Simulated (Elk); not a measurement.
# MgO: ε₂ on two meshes of k-points

Periclase (MgO), space group Fm3̄m (No. 225), a = 4.217 Å. Two runs with PBEsol in Elk differ in the mesh of k-points alone. The plot shows ε₂, with Lorentzian lines of 0.20 eV full width.

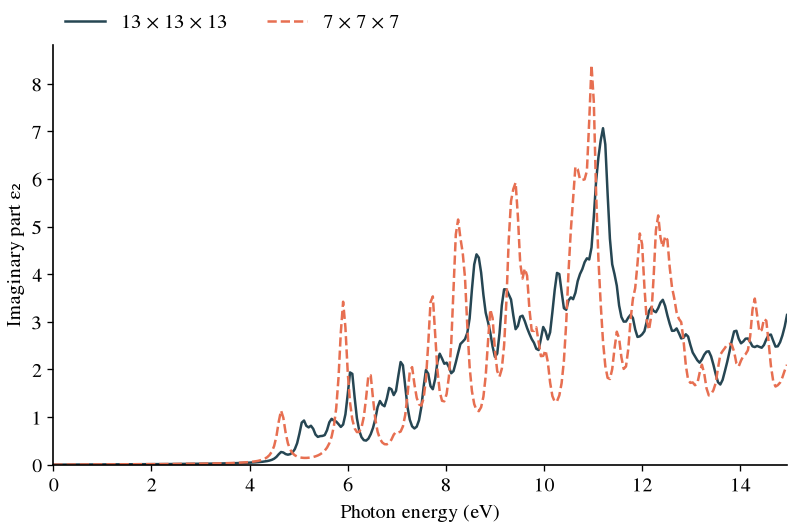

The two curves differ by up to 55 % of the tallest peak. The coarse mesh has peaks at 4.6, 5.9, 6.4 and 7.7 eV where the fine one gives less than two thirds of the height. With few points each transition shows as a line of its own, so such peaks belong largely to the sampling, not to the crystal. The finer curve still shows ripples too, so it isn't settled either. The dielectric constant ε∞ is less sensitive: 3.23 on the coarse mesh and 3.22 on the fine one.

Unless a measurement is named, the values are calculated.

Wall times in the study that this comes from, which may hold more runs than are used here (Elk, PBEsol, LAPW, MgO, 2 atoms), all on 4 threads of Arm Neoverse N1, shared host:

| run | k-mesh | wall time |
| --- | --- | --- |
| SCF | 13×13×13 | 12 s |
| independent-particle spectrum | 13×13×13 | 2.7 s |
| SCF | 7×7×7 | 3.7 s |
| independent-particle spectrum | 7×7×7 | 0.53 s |

Each time is that of one step. Some steps read the files of earlier runs, which need not all be listed here.
